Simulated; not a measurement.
## STM study: YTl(110) (Pm-3m bulk, 5 atomic planes (those closer than 0.6 Å count as one), 11 Å, YTl-terminated)

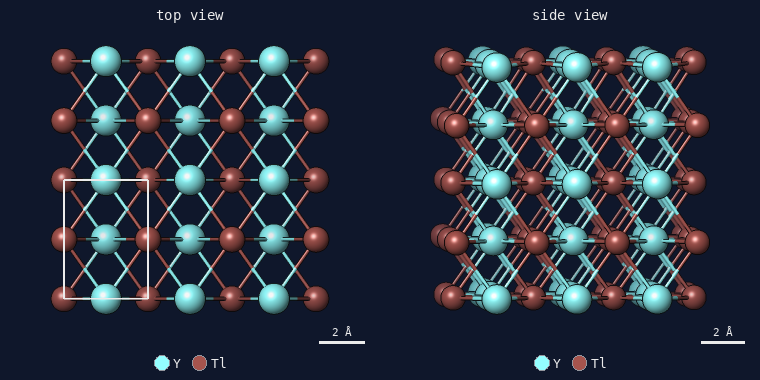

The relaxed structure from above and from the side.

Method: DFT PBE, scalar-relativistic, plane waves, PAW. Cutoff 420 eV, 16 × 11 k-points, Gaussian smearing 0.1 eV, dipole correction. The slab is a cut without reconstruction beyond its cell, at the source's lattice constants, with its lower half held fixed and the rest relaxed. No spin polarisation. Spin–orbit coupling is left out; with Tl it can shift levels and gaps. The run warns that the functional's potential is rough in the thin density of the vacuum, where the tip is; weak contrasts and barriers may feel it.

Model: Tersoff–Hamann, s-wave tip, no tip–sample forces. Bias windows are sharp sums over the levels of the k mesh.

The calculation's input:

```yaml
crystal:
  lattice:
    - [3.751, 0.0, 0.0]
    - [0.0, 5.30471507, 0.0]
    - [0.0, 0.0, 28.6094300951]
  atoms:
    - { symbol: "Y", position: [0.5, 0.0, 0.3145815897] }
    - { symbol: Tl, position: [0.0, 0.5, 0.3145815897] }
    - { symbol: "Y", position: [0.5, 0.5, 0.4072907899] }
    - { symbol: Tl, position: [0.0, 0.0, 0.4072907899] }
    - { symbol: "Y", position: [0.5, 0.0, 0.5023227056] }
    - { symbol: Tl, position: [0.0, 0.5, 0.5020297192] }
    - { symbol: "Y", position: [0.5, 0.5, 0.596640359] }
    - { symbol: Tl, position: [0.0, 0.0, 0.5981366013] }
    - { symbol: "Y", position: [0.5, 0.0, 0.6929397114] }
    - { symbol: Tl, position: [0.0, 0.5, 0.6980429994] }
basis:
  ecutwfc: 420.0
  fft_grid_basis: typed
kpoints:
  mp_grid: { grid: [16, 11, 1] }
hamiltonian:
  xc: pbe
  pseudopotentials: { kind: paw }
scf:
  occupations: { method: gaussian, width: 0.1 }
output:
  forces: true
  eigenvalues: true
  band_densities:
    - { e_range: [-2.0, -1.0] }
    - { e_range: [-1.0, -0.5] }
    - { e_range: [-0.5, -0.25] }
    - { e_range: [-0.25, 0.0] }
    - { e_range: [0.0, 0.25] }
    - { e_range: [0.25, 0.5] }
    - { e_range: [0.5, 1.0] }
    - { e_range: [1.0, 1.5] }
  band_residual_tolerance: 1.0e-05
  write_potential: true
  elf: true
  write_density: true
  volumetric_format: npy
efield:
  axis: 3
  dipole_correction: true
  ramp_width: 0.04
checkpoint:
  read: start.run
  write: ck
  compress: false
  write_wavefunctions: false
  write_every: 100000
```

Run with:

```sh
dft run input.yaml --threads 2 --pin off --max-ram 4423MiB --backend cpu --events-out ev --progress --plain --runs-dir out
```

This last single point, started from the relaxation's saved density, took 10 min on 2 threads of Arm Neoverse N1, with other jobs on the host, peak memory 2.3 GiB.

## 1. One image

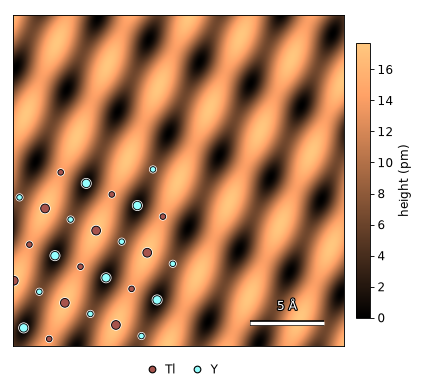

Constant-current image at a set point of 1.5 × 10⁻⁴ e/Å³ of this surface, sample bias −2.00 V. The atoms seen from above are drawn over one corner (deeper ones smaller).

Which atoms or sites appear bright, which dark, and how strong is the contrast?

Answer. The brightest spots lie over the top Tl atoms; the darkest points are over the top Y atoms. The corrugation is 18 pm at a mean tip height of 4.0 Å.

## 2. Approach curves

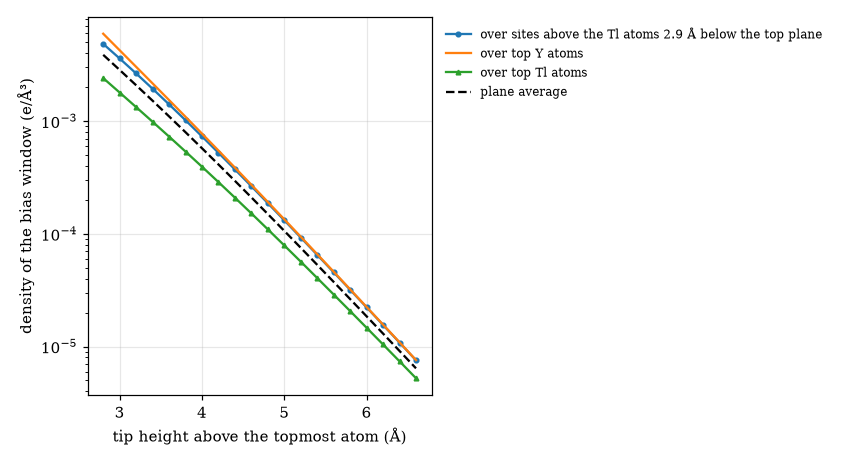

Approach curves over this surface at a sample bias of +1.50 V.

Estimate the decay constant and the apparent barrier, and compare with the vacuum level, which the run puts 3.65 eV above zero bias.

Answer. Near 4 Å the plane average falls as exp(−1.65 z/Å), a factor of 5.2 per ångström, which gives an apparent barrier of 2.6 eV (0.952 eV Å² times the slope squared). The upper edge of the window lies 2.15 eV under the vacuum level. The curve is still bending at 4 Å, since the potential hasn't yet risen to the vacuum level: further out the slope reaches 1.77 per Å, an apparent barrier of 3.0 eV. That far value is above 2.15 eV. At 4 Å the 0.50 eV of states nearest the upper edge carry 58 % of the density.

## 3. States by depth

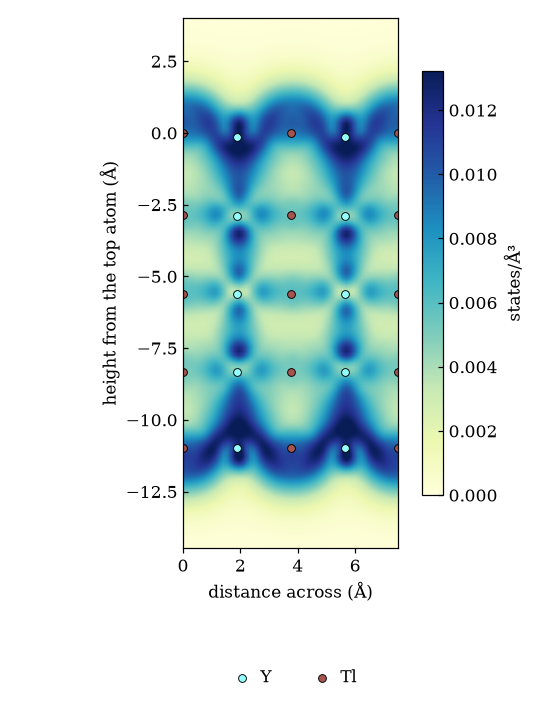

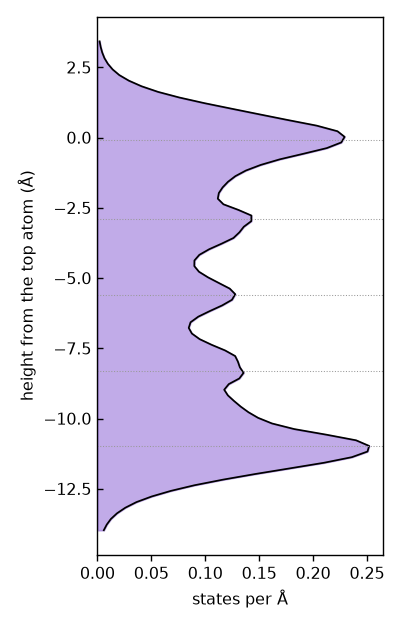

Density of all states between −0.25 and 0.00 eV (zero: the Fermi level) of this surface: side view, averaged along the second cell vector, and the full density summed over planes, the part near the nuclei included (dotted lines mark the atomic planes).

The first picture shows the smooth PAW orbitals' density alone; the shares below count all of it.

How is this energy window spread over the atomic planes?

Answer. The window holds 2 states per cell. Shares by plane (space cut midway between planes), top to bottom: YTl 26 %, YTl 17 %, YTl 14 %, YTl 16 %, YTl 28 %; the outer planes' shares include the vacuum, and density in a gap between layers is shared out between the planes on either side. The outer planes of both faces hold more than their share.

## 4. Bias series

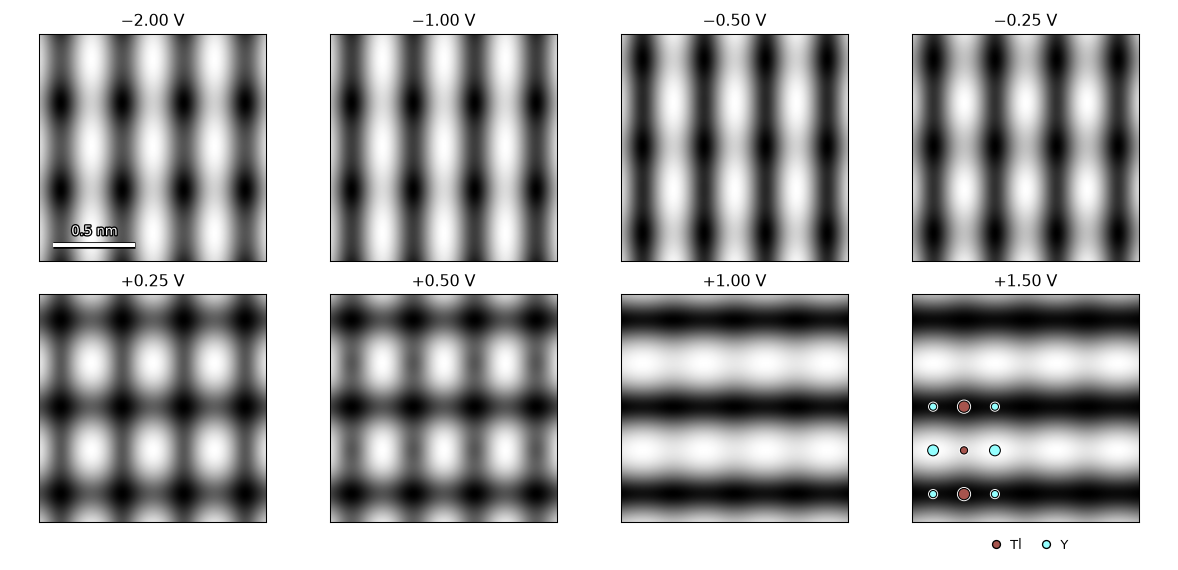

Constant-current images of this surface at 8 sample biases, each on its own colour scale; the last has the atoms seen from above drawn over one corner (deeper ones smaller).

How do the images change with bias?

Answer.
```csv
bias,set point (e/Å³),corrugation,brightest over
−2.00 V,4.4 × 10⁻⁴,23 pm,top Tl atoms
−1.00 V,3.4 × 10⁻⁴,25 pm,top Tl atoms
−0.50 V,1.8 × 10⁻⁴,32 pm,sites above the Tl atoms 2.9 Å below the top plane
−0.25 V,8.8 × 10⁻⁵,32 pm,sites above the Tl atoms 2.9 Å below the top plane
+0.25 V,6.7 × 10⁻⁵,56 pm,sites above the Tl atoms 2.9 Å below the top plane
+0.50 V,1.5 × 10⁻⁴,29 pm,sites above the Tl atoms 2.9 Å below the top plane
+1.00 V,5.7 × 10⁻⁴,24 pm,top Y atoms
+1.50 V,1.3 × 10⁻³,48 pm,top Y atoms
```

The slab has states at the Fermi level, so this model gives a current down to small biases. Its work function (top face) is 3.65 eV.
